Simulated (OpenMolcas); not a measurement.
**Multiconfigurational calculation for Ni⁴⁺**

Ni⁴⁺, among 6 point charges of −2.2 e at 1.84 Å, octahedron (Oh), whose field is part of the energies. Computed at this level: state-averaged SS-CASPT2, IPEA shift 0.25, imaginary shift 0.1 hartree, closed shells 3s 3p correlated, active space 6 electrons in the shell 3d, basis ANO-RCC-VDZP, DKH2 scalar Hamiltonian, spin-orbit coupling by RASSI with atomic mean-field integrals (OpenMolcas).

## The program's output (extracts)
```
--- CASPT2 ---
Orbital specifications:
      -----------------------

      Symmetry species                           1   2
                                                ag  au
      Frozen orbitals                            2   3
      Inactive orbitals                          1   3
      Active orbitals                            5   0
      Secondary orbitals                         7  13
      Deleted orbitals                           0   0
      Number of basis functions                 15  19
Type of calculation                        SS-CASPT2
      Fock operator                              state-specific
      IPEA shift                                 0.25
      Real shift                                 0.00
      Imaginary shift                            0.10
      The input orbitals will be transformed to quasi-canonical
Reference energy:       -1530.1963708157
      E2 (Non-variational):      -0.2966941852
      Shift correction:          -0.0000536696
      E2 (Variational):          -0.2967478548
      Total energy:           -1530.4931186705
      Residual norm:              0.0000002950
      Reference weight:           0.96454
      Contributions to the CASPT2 correlation energy
      Active & Virtual Only:         -0.0855879891
      One Inactive Excited:          -0.1475783818
      Two Inactive Excited:          -0.0635278143
Reference energy:       -1530.1963708157
      E2 (Non-variational):      -0.2966936787
      Shift correction:          -0.0000536639
      E2 (Variational):          -0.2967473425
      Total energy:           -1530.4931181582
      Residual norm:              0.0000002960
      Reference weight:           0.96454
      Contributions to the CASPT2 correlation energy
      Active & Virtual Only:         -0.0855876452
      One Inactive Excited:          -0.1475782099
      Two Inactive Excited:          -0.0635278236
::    CASPT2 Root  1     Total energy:  -1530.49311867
::    CASPT2 Root  2     Total energy:  -1530.49311816
::    CASPT2 Root  3     Total energy:  -1530.49311792
::    CASPT2 Root  4     Total energy:  -1530.47349640
::    CASPT2 Root  5     Total energy:  -1530.47350180
--- CASPT2 ---
Orbital specifications:
      -----------------------

      Symmetry species                           1   2
                                                ag  au
      Frozen orbitals                            2   3
      Inactive orbitals                          1   3
      Active orbitals                            5   0
      Secondary orbitals                         7  13
      Deleted orbitals                           0   0
      Number of basis functions                 15  19
Type of calculation                        SS-CASPT2
      Fock operator                              state-specific
      IPEA shift                                 0.25
      Real shift                                 0.00
      Imaginary shift                            0.10
      The input orbitals will be transformed to quasi-canonical
Reference energy:       -1530.0696756827
      E2 (Non-variational):      -0.3006511057
      Shift correction:          -0.0000524458
      E2 (Variational):          -0.3007035514
      Total energy:           -1530.3703792342
      Residual norm:              0.0000001388
      Reference weight:           0.96439
      Contributions to the CASPT2 correlation energy
      Active & Virtual Only:         -0.0854452654
      One Inactive Excited:          -0.1547492099
      Two Inactive Excited:          -0.0604566303
Reference energy:       -1530.0696756827
      E2 (Non-variational):      -0.3014730694
      Shift correction:          -0.0000529312
      E2 (Variational):          -0.3015260006
      Total energy:           -1530.3712016833
      Residual norm:              0.0000001241
      Reference weight:           0.96418
      Contributions to the CASPT2 correlation energy
      Active & Virtual Only:         -0.0857292319
      One Inactive Excited:          -0.1551773605
      Two Inactive Excited:          -0.0605664770
::    CASPT2 Root  1     Total energy:  -1530.37037923
::    CASPT2 Root  2     Total energy:  -1530.37120168
::    CASPT2 Root  3     Total energy:  -1530.37097730
::    CASPT2 Root  4     Total energy:  -1530.36393424
::    CASPT2 Root  5     Total energy:  -1530.36378041
::    CASPT2 Root  6     Total energy:  -1530.36354845
::    CASPT2 Root  7     Total energy:  -1530.36093205
::    CASPT2 Root  8     Total energy:  -1530.36073360
::    CASPT2 Root  9     Total energy:  -1530.36033130
::    CASPT2 Root 10     Total energy:  -1530.35218686
::    CASPT2 Root 11     Total energy:  -1530.35250696
::    CASPT2 Root 12     Total energy:  -1530.35848237
::    CASPT2 Root 13     Total energy:  -1530.35864722
::    CASPT2 Root 14     Total energy:  -1530.35849514
::    CASPT2 Root 15     Total energy:  -1530.34765717
::    CASPT2 Root 16     Total energy:  -1530.34763703
::    CASPT2 Root 17     Total energy:  -1530.34756426
::    CASPT2 Root 18     Total energy:  -1530.34371382
::    CASPT2 Root 19     Total energy:  -1530.34045736
::    CASPT2 Root 20     Total energy:  -1530.33902443
::    CASPT2 Root 21     Total energy:  -1530.33909584
::    CASPT2 Root 22     Total energy:  -1530.33668321
::    CASPT2 Root 23     Total energy:  -1530.33667506
::    CASPT2 Root 24     Total energy:  -1530.33670732
::    CASPT2 Root 25     Total energy:  -1530.32576969
::    CASPT2 Root 26     Total energy:  -1530.32560998
::    CASPT2 Root 27     Total energy:  -1530.31790286
::    CASPT2 Root 28     Total energy:  -1530.31525959
::    CASPT2 Root 29     Total energy:  -1530.31536526
::    CASPT2 Root 30     Total energy:  -1530.31527086
--- CASPT2 ---
Orbital specifications:
      -----------------------

      Symmetry species                           1   2
                                                ag  au
      Frozen orbitals                            2   3
      Inactive orbitals                          1   3
      Active orbitals                            5   0
      Secondary orbitals                         7  13
      Deleted orbitals                           0   0
      Number of basis functions                 15  19
Type of calculation                        SS-CASPT2
      Fock operator                              state-specific
      IPEA shift                                 0.25
      Real shift                                 0.00
      Imaginary shift                            0.10
      The input orbitals will be transformed to quasi-canonical
Reference energy:       -1530.0157550767
      E2 (Non-variational):      -0.2964953794
      Shift correction:          -0.0000478766
      E2 (Variational):          -0.2965432560
      Total energy:           -1530.3122983328
      Residual norm:              0.0000000375
      Reference weight:           0.96597
      Contributions to the CASPT2 correlation energy
      Active & Virtual Only:         -0.0844816432
      One Inactive Excited:          -0.1511532333
      Two Inactive Excited:          -0.0608605029
Reference energy:       -1530.0068937890
      E2 (Non-variational):      -0.3006969059
      Shift correction:          -0.0000517273
      E2 (Variational):          -0.3007486331
      Total energy:           -1530.3076424221
      Residual norm:              0.0000000834
      Reference weight:           0.96457
      Contributions to the CASPT2 correlation energy
      Active & Virtual Only:         -0.0849690793
      One Inactive Excited:          -0.1574175336
      Two Inactive Excited:          -0.0583102930
::    CASPT2 Root  1     Total energy:  -1530.31229833
::    CASPT2 Root  2     Total energy:  -1530.30764242
::    CASPT2 Root  3     Total energy:  -1530.30745855
::    CASPT2 Root  4     Total energy:  -1530.30563462
::    CASPT2 Root  5     Total energy:  -1530.29879518
::    CASPT2 Root  6     Total energy:  -1530.29880358
::    CASPT2 Root  7     Total energy:  -1530.29896685
::    CASPT2 Root  8     Total energy:  -1530.29227900
::    CASPT2 Root  9     Total energy:  -1530.29235860
::    CASPT2 Root 10     Total energy:  -1530.28624014
::    CASPT2 Root 11     Total energy:  -1530.29305743
::    CASPT2 Root 12     Total energy:  -1530.28446522
::    CASPT2 Root 13     Total energy:  -1530.28449730
::    CASPT2 Root 14     Total energy:  -1530.28448526
::    CASPT2 Root 15     Total energy:  -1530.28757831
::    CASPT2 Root 16     Total energy:  -1530.28780205
::    CASPT2 Root 17     Total energy:  -1530.28815626
::    CASPT2 Root 18     Total energy:  -1530.27798651
::    CASPT2 Root 19     Total energy:  -1530.27770535
::    CASPT2 Root 20     Total energy:  -1530.27184364
::    CASPT2 Root 21     Total energy:  -1530.27186304
::    CASPT2 Root 22     Total energy:  -1530.27184412
::    CASPT2 Root 23     Total energy:  -1530.25848552
::    CASPT2 Root 24     Total energy:  -1530.26551237
::    CASPT2 Root 25     Total energy:  -1530.26549342
::    CASPT2 Root 26     Total energy:  -1530.26543346
::    CASPT2 Root 27     Total energy:  -1530.24665172
::    CASPT2 Root 28     Total energy:  -1530.24662148
::    CASPT2 Root 29     Total energy:  -1530.21514291
::    CASPT2 Root 30     Total energy:  -1530.21021825
```

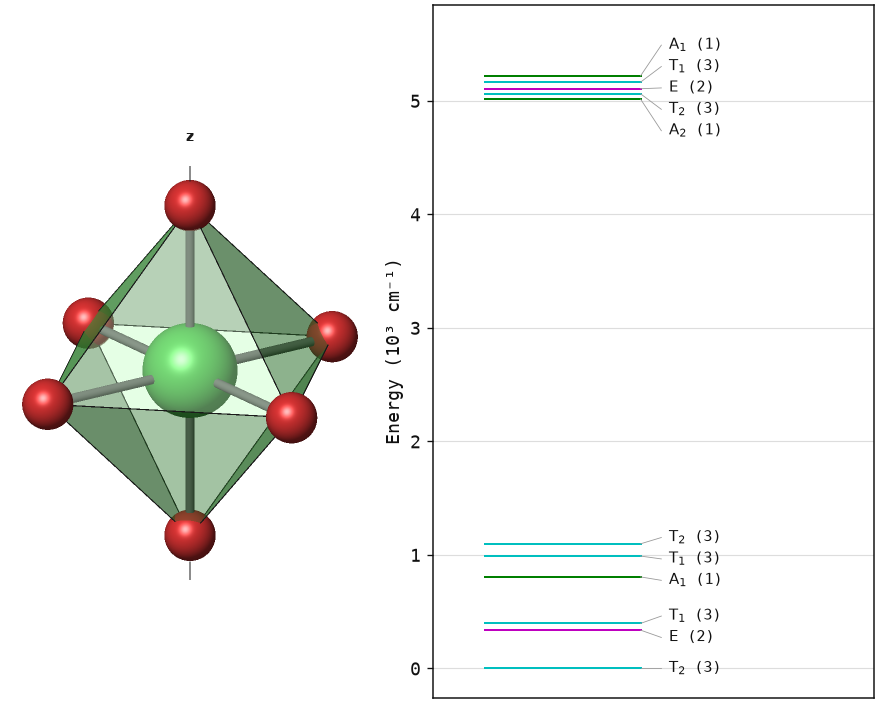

Figure 1. Ni⁴⁺ (3d⁶) among 6 point charges of −2.2 e at 1.84 Å, arranged as: octahedron (Oh), with its levels. Labels give the representation in O, Td, D4 or D3 as the site allows (double group for half-integer spin) where it could be assigned and, in brackets, the degeneracy; spin-free states, where drawn, share the zero of the spin-orbit levels. The ground level is T₂, 3-fold degenerate, 100 % from states of spin multiplicity 5. The next level lies at 337 cm⁻¹ (E).

## The input
```
&GATEWAY
Coord
1

Ni 0.0 0.0 0.0
Basis=ANO-RCC-VDZP
Group=XYZ
NoMove
AngMom=0.0 0.0 0.0
AMFI
XField
3 Angstrom 0
1.840000 0.000000 0.000000 -2.200000
0.000000 1.840000 0.000000 -2.200000
0.000000 0.000000 1.840000 -2.200000
&SEWARD
&RASSCF
FileOrb=start.orb
Symmetry=1
Spin=5
nActEl=6 0 0
Inactive=3 6
Ras2=5 0
CIRoot=5 5 1
SDav=5
CIMx=300
Iter=120 100
PrWF=0.3
OrbListing=Nothing
MaxOrb=0
>>> COPY $Project.JobIph JOB001
&RASSCF
FileOrb=start.orb
Symmetry=1
Spin=3
nActEl=6 0 0
Inactive=3 6
Ras2=5 0
CIRoot=45 45 1
SDav=45
CIMx=300
Iter=120 100
PrWF=0.3
OrbListing=Nothing
MaxOrb=0
>>> COPY $Project.JobIph JOB002
&RASSCF
FileOrb=start.orb
Symmetry=1
Spin=1
nActEl=6 0 0
Inactive=3 6
Ras2=5 0
CIRoot=50 50 1
SDav=50
CIMx=300
Iter=120 100
PrWF=0.3
OrbListing=Nothing
MaxOrb=0
>>> COPY $Project.JobIph JOB003
&RASSI
NrOfJobIphs=3 5 45 50
1 2 3 4 5
1 2 3 4 5 6 7 8 9 10 11 12 13 14 15 16 17 18 19 20 21 22 23 24 25 26 27
28 29 30 31 32 33 34 35 36 37 38 39 40 41 42 43 44 45
1 2 3 4 5 6 7 8 9 10 11 12 13 14 15 16 17 18 19 20 21 22 23 24 25 26 27
28 29 30 31 32 33 34 35 36 37 38 39 40 41 42 43 44 45 46 47 48 49 50
IphNames
JOB001
JOB002
JOB003
EJob
SpinOrbit
DIPRint=1.0
SOCoupling=1000.0
Subsets=2
Property=9
'ANGMOM' 1 'ANGMOM' 2 'ANGMOM' 3 'MLTPL  1' 1 'MLTPL  1' 2 'MLTPL  1' 3
'AMFI' 1 'AMFI' 2 'AMFI' 3
SOProperty=3
'ANGMOM' 1 'ANGMOM' 2 'ANGMOM' 3
>>> COPY JOB001 $Project.JobIph
&CASPT2
Multistate=5 1 2 3 4 5
NoMult
Frozen=2 3
IPEA=0.25
Imaginary=0.1
MaxIter=60
WThr=0.0 0.3 0.05
PrWF=0.5
NoMix
>>> COPY JOB002 $Project.JobIph
&CASPT2
Multistate=45 1 2 3 4 5 6 7 8 9 10 11 12 13 14 15 16 17 18 19 20 21 22
23 24 25 26 27 28 29 30 31 32 33 34 35 36 37 38 39 40 41 42 43 44 45
NoMult
Frozen=2 3
IPEA=0.25
Imaginary=0.1
MaxIter=60
WThr=0.0 0.3 0.05
PrWF=0.5
NoMix
>>> COPY JOB003 $Project.JobIph
&CASPT2
Multistate=50 1 2 3 4 5 6 7 8 9 10 11 12 13 14 15 16 17 18 19 20 21 22
23 24 25 26 27 28 29 30 31 32 33 34 35 36 37 38 39 40 41 42 43 44 45 46
47 48 49 50
NoMult
Frozen=2 3
IPEA=0.25
Imaginary=0.1
MaxIter=60
WThr=0.0 0.3 0.05
PrWF=0.5
NoMix
```

The file start.orb holds starting orbitals from an earlier step. A driver script formed the levels outside the program, from RASSI's spin-orbit matrix and the CASPT2 energies (for multi-state variants, the effective Hamiltonian), averaged over the components of each term or state. The log and the time are those of the CASPT2 step.

Launched with:
```bash
OMP_NUM_THREADS=1 MOLCAS_MEM=1689 MOLCAS_PROJECT=a pymolcas a.inp > a.log  # once for each step of the input, in one work folder
```

## Results in brief

- outcome: converged; degenerate states are split by up to 482 cm⁻¹
- energy of the lowest spin-free term: −1530.49312 hartree
- energy of the lowest spin-orbit level: −1530.49660 hartree
- CASPT2 correlation energy: −0.2967 hartree
- largest spread among components of a term: 481.9 cm⁻¹
- lowest reference weight: 0.955
- hardware: 1 thread of Intel Xeon (Granite Rapids), 160 GiB of memory available, shared host
- wall time: 3.9 s

## Notes

The components of ³T1, which symmetry makes degenerate, are split by 482 cm⁻¹ in CASPT2, and those of 14 more by over 50 cm⁻¹. This is an artefact; the levels of such states rest on averages and are uncertain by about as much. To bear in mind: point charges lack covalency, field too small at true ligand charges; small active space favours high spin, ground spin may be wrong.
